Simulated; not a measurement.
## Single-point calculation, with input and output: C

- system: C (P1, 4 atoms in the cell)
- method: DFT r2SCAN, scalar-relativistic, plane waves, PAW, no spin polarisation

The structure derives from an entry of the Crystallography Open Database. It belongs to a series of runs on one base structure; here: atom 1 (C) moved by (-0.300, -0.600) A along x and z. Figures and captions count atoms from 1; the log counts them from 0 in places.

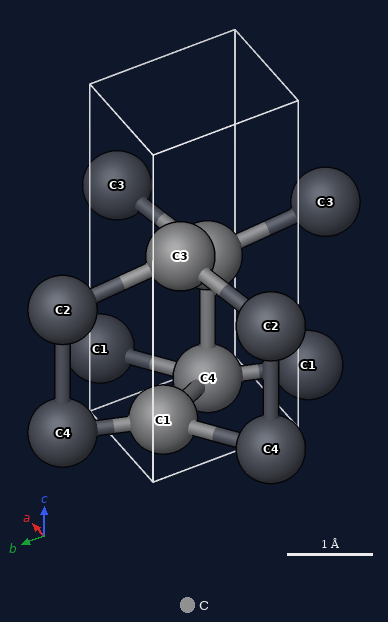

The structure (ball-and-stick view of the cell of the calculation, set on other vectors, seen at an oblique angle; neighbours outside the cell are drawn fainter; atoms are numbered from 1 in the order of the input). Near neighbours in the crystal (not all of them lie inside the picture): C has 3 C at 1.21 to 1.72 Å; C has 4 C at 1.21 to 1.72 Å.

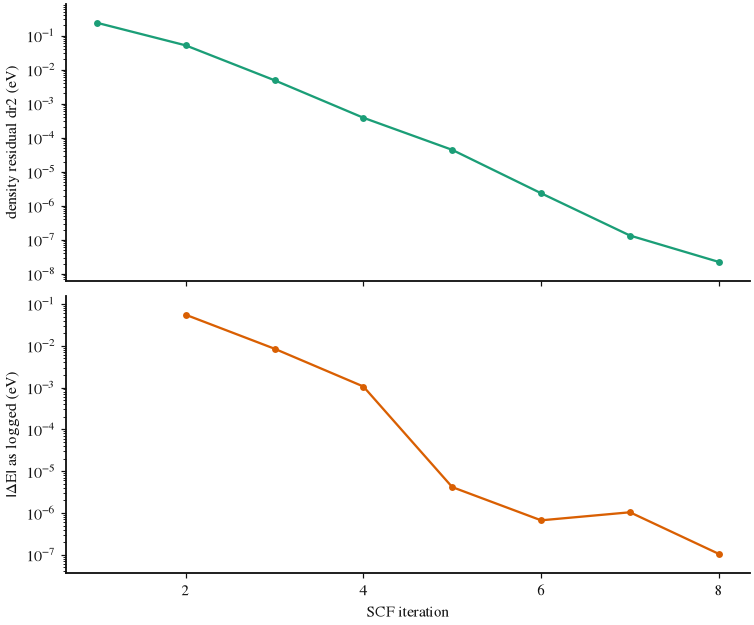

Convergence of the self-consistent field: density residual dr2 and size of the energy change against the SCF iteration. The residual falls at every step.

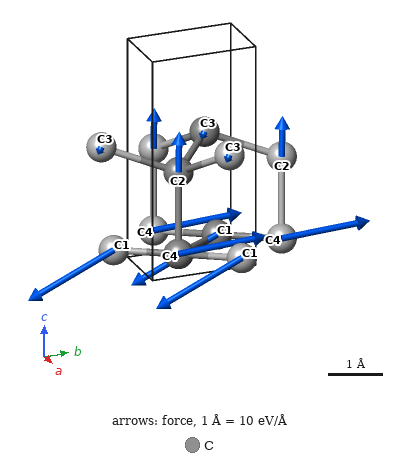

Forces on the atoms as blue arrows (ball-and-stick view of the cell of the calculation, set on other vectors, seen slightly off an axis; neighbours outside the cell are drawn fainter; atoms are numbered from 1 in the order of the input). The largest act on C1 (18.75 eV/Å); C4 (17.20 eV/Å); C2 (7.59 eV/Å). The geometry is not a stationary point of this energy.

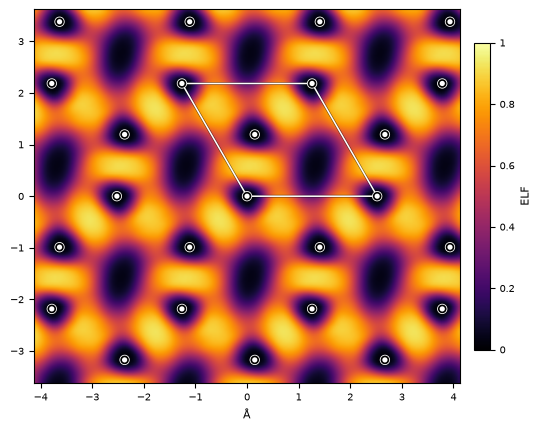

Electron localisation function on the (001) plane of the conventional cell. Circles mark the nuclei in the plane (C). The section cuts through C sites. C–C (1.21 Å): the ELF peaks at about 0.90 between the atoms (inside overlapping PAW spheres, so only a guide) (a double or triple bond). Core electrons are frozen (PAW), so the fields are smoothed inside the atomic spheres.

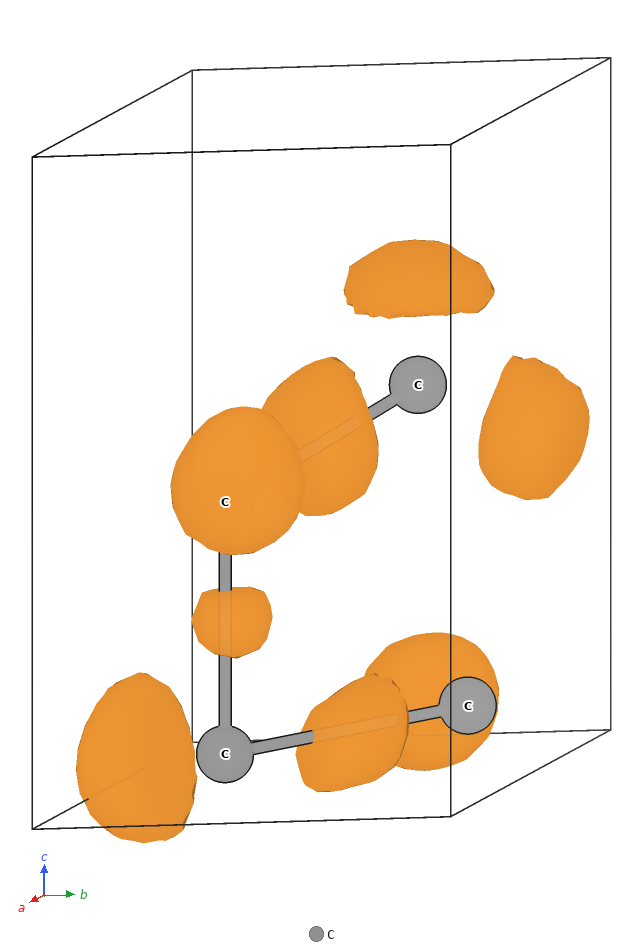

Isosurface of the ELF at 0.8 (orange), seen slightly off an axis. Core shells and regions of very low density are left out. Sticks mark near contacts. The outline is the cell set on symmetry axes. Profiles from the grid: C–C (1.21 Å): the ELF peaks at about 0.90 between the atoms (inside overlapping PAW spheres, so only a guide); a multiple bond by its length, whose ELF region spreads away from the axis.

These pictures come from the run below.

Input:
```yaml
crystal:
  lattice:
    - [2.5220988435, 0.0, 0.0]
    - [-1.2610494217, 2.1842016693, 0.0]
    - [0.0, 0.0, 4.1186]
  atoms:
    - { symbol: C, position: [0.2143847835, 0.6666666667, -0.0831805711] }
    - { symbol: C, position: [0.6666666667, 0.3333333333, 0.5625] }
    - { symbol: C, position: [0.3333333333, 0.6666666667, 0.4375] }
    - { symbol: C, position: [0.6666666667, 0.3333333333, 0.9375] }
basis:
  ecutwfc: 500
kpoints:
  mp_grid: { grid: [12, 12, 6] }
hamiltonian:
  xc: r2scan
scf:
  occupations: { method: gaussian, width: 0.05 }
output:
  forces: true
  stress: true
  eigenvalues: true
  write_density: true
  write_potential: true
  elf: true
  volumetric_format: npy
```

Launched with:
```bash
dft run input.yaml --threads 1 --pin off --max-ram 2560MiB --backend cpu --events-out ev --progress --plain --runs-dir out
```

The program's output:
```
Engine: dft, x86_64-unknown-linux-gnu
Pseudopotentials: kind: paw
Pseudopotential: C, paw, valence charge 4, recommended cutoff 500 eV (meta_gga), C.paw
Functional definition: r2SCAN
  parameter k0 = 0.174
  parameter k1 = 0.065
  parameter a1 = 4.9479
  exchange = r2scan_x(k0 = k0, k1 = k1, a1 = a1)
  correlation = r2scan_c
Crystal: 4 atoms, lattice volume = 22.688 Å³
Basis set: ecut = 500 eV, 573 PW (Γ), exchange–correlation on 80×80×128 points (64 copies of the dense FFT grid, shifted against one another)
Bands: 12, of which v1, the nominal top of the filled ones, is band 8 counted from 1 (7 counted from 0)
Symmetry: 1 space group operations
Space group: P1 (ITA 1), of the structure as read, at distance tolerance 2.8e-5 Å
k-points: 436 of 864 (time reversal used)
Non-local potential: C, projectors of the file, l = 0: 2, l = 1: 2, l = 2: 1
PAW form: soft (Blöchl's): semilocal exchange-correlation on the pseudo side does not see the compensation charge
PAW frozen core: C, regenerated for the run's functional (the file was generated under x = pbe(κ = 0.804, μ = 0.2195149727645171), c = pbe(β = 0.06672455060314922))
PAW one-centre angular grid: C, 302 points (default); XC on 239 of its mesh's 2573 points in the sphere
Initial density: superposition of atomic densities (neutral atoms: chi_scale 0, normalization atom), corrected by the library's trained network
Initial wavefunctions: pseudopotential atomic-orbital guess
Functional: x = r2scan, c = r2scan; τ floored in thin density (d = 2e-4 eV/Å³)
SCF iter   1: F=—  HF=-998.320315 eV  |F-HF|=—  |Δ(HF+E_count)|=         —  Δρ=2.88e-2  dr2=2.38e-1  dr2_τ=8.92e-1  ethr=1.77e-3  ⟨swp⟩=6.6  Hψ=33171  notcnv=0
preconditioner: auto → none  [metal: Δε(μ)=0.040 eV  Ē_g=16.473 eV  σ=0.050 eV  W_gap=0.39  n_scr=2 (ndim 8)  ℏωp=31.2 eV  f_vac=0.000  D(μ)=0.23/eV (n_scr^D=0)  sad-step TF]
SCF iter   2: F=—  HF=-998.375515 eV  |F-HF|=—  |Δ(HF+E_count)|=   5.52e-2  Δρ=1.37e-2  dr2=5.16e-2  dr2_τ=2.90e-3  ethr=1.49e-3  ⟨swp⟩=2.0  Hψ=10448  notcnv=0  defer=9
SCF iter   3: F=—  HF=-998.367024 eV  |F-HF|=—  |Δ(HF+E_count)|=   8.49e-3  Δρ=4.73e-3  dr2=4.87e-3  dr2_τ=8.58e-4  ethr=3.22e-4  ⟨swp⟩=2.5  Hψ=9799  notcnv=0  defer=9
SCF iter   4: F=—  HF=-998.365962 eV  |F-HF|=—  |Δ(HF+E_count)|=   1.06e-3  Δρ=1.41e-3  dr2=3.86e-4  dr2_τ=5.48e-5  ethr=3.04e-5  ⟨swp⟩=2.3  Hψ=9827  notcnv=0  defer=8
SCF iter   5: F=—  HF=-998.365966 eV  |F-HF|=—  |Δ(HF+E_count)|=   4.16e-6  Δρ=4.30e-4  dr2=4.40e-5  dr2_τ=2.89e-6  ethr=2.41e-6  ⟨swp⟩=2.2  Hψ=7687  notcnv=0  defer=8
SCF iter   6: F=—  HF=-998.365967 eV  |F-HF|=—  |Δ(HF+E_count)|=   6.68e-7  Δρ=1.41e-4  dr2=2.34e-6  dr2_τ=2.78e-7  ethr=2.75e-7  ⟨swp⟩=2.3  Hψ=7787  notcnv=0  defer=8
SCF iter   7: F=—  HF=-998.365968 eV  |F-HF|=—  |Δ(HF+E_count)|=   1.04e-6  Δρ=3.84e-5  dr2=1.34e-7  dr2_τ=2.21e-8  ethr=1.46e-8  ⟨swp⟩=2.1  Hψ=8413  notcnv=0  defer=8
SCF iter   8: F=-998.365968 eV  HF=-998.365968 eV  |F-HF|=6.52e-9  |Δ(HF+E_count)|=   1.05e-7  Δρ=1.20e-5  dr2=2.25e-8  dr2_τ=3.45e-9  ethr=6.25e-10  ⟨swp⟩=10.1  Hψ=38784  notcnv=0
SCF 1 converged in 8 iterations: F = -998.365968 eV  dr2 = 2.25e-8
  greatest PAW one-centre occupation: 0.710 electrons in one spin orbital (limit 2), on the C atom at site 0 (counted from 0), in its partial waves of l = 0
SCF converged after 8 iterations
Free energy (F): -998.365968 eV
Harris-Foulkes:  -998.365968 eV  (|F-HF|=6.52e-9)
Internal energy: -998.365392 eV  (E = F + TS)
E sigma→0 (E₀):  -998.365680 eV
Entropy (-TS):   -0.000576 eV (-0.144 meV/atom)
Fermi energy:    14.698691 eV
--- Per-component energies (eV) ---
  E_band       = 56.216851
  E_kinetic    = 375.910922
  E_local      = -298.576751  (includes V_loc(G=0)·N_el)
  E_nonlocal   = 109.819390
  E_hartree    = 74.139265
  E_xc         = -192.601634
  E_vxc        = -266.884330  (∫ρ·V_xc dr)
  E_paw        = -403.425114  (= ΣΔE_a)
  E_vpaw       = -26.834412  (= ΣTr[D̂ρ^β])
  E_aug_tail   = 0.000017  (compensation charges beyond the density's cutoff)
  E_vtau       = 14.503160  (kinetic-family band-sum trace: ∫τ·v_τ [+ j·A + Jᵃ·Aᵃ] dr)
  E_ewald      = -663.532393
  E_core_change = -0.099095  (= ΣΔE_core)
  E_smearing   = -0.000576  (= −TS)
  E_closure    = -0.000000  (closes the sum)
  Σ components = -998.365968   (vs F -998.365968, Δ=0.00e0)
--- Forces (eV/Å), atoms counted from 1 ---
  atom   1  C     15.06260291     6.89729133     8.78674322
  atom   2  C     -0.43073401     0.26321348    -7.57408312
  atom   3  C      0.73102757     0.13600038     1.36137374
  atom   4  C    -15.36299965    -7.29657856    -2.57400099
  max |Σ_I F_I| component: 1.03e-4 eV/Å
--- Stress (GPa, compression-positive) ---
       61.429623      40.378925     -18.406644
       40.378928      31.866427      -8.065291
      -18.406652      -8.065307      97.617104
  P = ⅓ Tr σ = 63.6377 GPa (636.377 kbar)
--- Band table (eV; the first three rows and the last of 436) ---
  k-point 0: bands = ["-10.9509", "-3.8314", "0.3714", "4.7901", "10.9612", "12.1716", "14.2130", "15.2104", "15.8424", "17.6523", "20.7609", "21.5062"]
  k-point 1: bands = ["-10.8525", "-4.5451", "1.4672", "4.8115", "11.0292", "12.0961", "14.0563", "14.6196", "15.1545", "17.6028", "20.8328", "21.5564"]
  k-point 2: bands = ["-10.6284", "-5.5854", "3.5598", "4.8636", "11.1433", "11.7682", "12.0994", "14.2161", "14.9366", "17.5725", "20.9850", "21.5138"]
  k-point 435: bands = ["-6.3356", "-1.5355", "-1.0570", "1.8117", "3.4977", "7.8448", "8.7347", "13.6337", "14.5537", "18.5315", "19.6017", "21.5886"]
```

Key numbers:

```json
{"quantity": "outcome", "value": "converged"}
{"quantity": "space group (tolerance 0.01 Å)", "value": "P1 (1)"}
{"quantity": "electrons treated", "value": "16"}
{"quantity": "free energy", "value": "−998.3660 eV"}
{"quantity": "Fermi energy", "value": "14.699 eV"}
{"quantity": "gap on the k-point mesh", "value": "none (metallic)"}
{"quantity": "pressure", "value": "63.64 GPa"}
{"quantity": "largest force (length of the vector)", "value": "18.753 eV/Å"}
{"quantity": "hardware", "value": "1 thread of Intel Xeon @ 2.50GHz (Skylake/Cascade Lake), 32 GiB of memory available, shared host"}
{"quantity": "wall time", "value": "30 s"}
{"quantity": "peak memory", "value": "0.55 GiB"}
```
